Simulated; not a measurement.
# The band structure of CuCl

CuCl (space group P6₃mc, No. 186), a = 3.716 Å and c = 6.184 Å. The plot shows bands calculated with the PBEsol functional (a plane-wave cutoff of 420 eV and 12 × 12 × 6 k-points). Dots are the computed points. Zero is the top of the valence band.

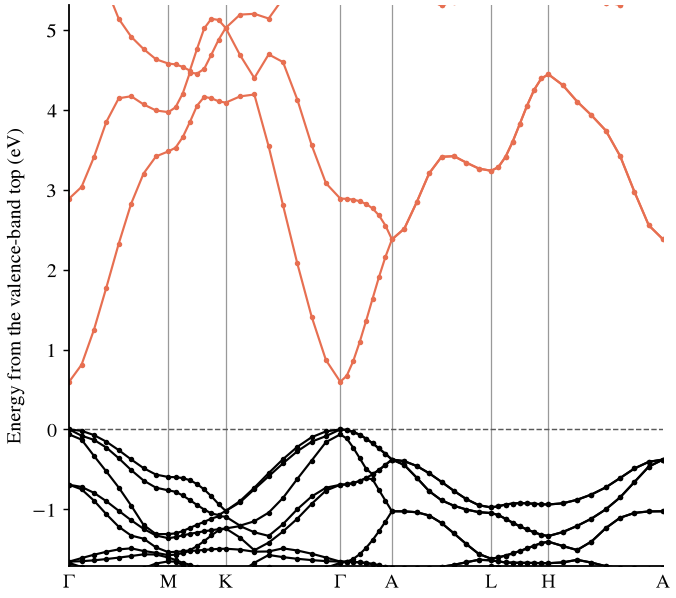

Both band edges lie at Γ on this path. The gap is 0.60 eV and direct on this path, to within 0.01 eV. Gaps from PBEsol tend to fall short of measured ones, often by a third or more. This is not the usual form of CuCl, which has the space group F4̄3m.

| point | highest filled (eV) | lowest empty (eV) | difference (eV) |
| --- | --- | --- | --- |
| Γ | 0.00 | 0.60 | 0.60 |
| M | −0.60 | 3.48 | 4.08 |
| K | −1.02 | 4.09 | 5.11 |
| A | −0.38 | 2.38 | 2.76 |
| L | −0.98 | 3.24 | 4.21 |
| H | −0.94 | 4.44 | 5.38 |

Measured cost of the runs behind these results (PBEsol, CuCl, 4 atoms, k-mesh 12×12×6, cutoff 420 eV), all on 2 threads of Intel Xeon 6975P-C (Granite Rapids), shared host:

| run | dense mesh | wall time |
| --- | --- | --- |
| cell relaxation | – | 22 s |
| SCF, dense-mesh levels and bands, from a saved state | 18×18×10 | 12 s |
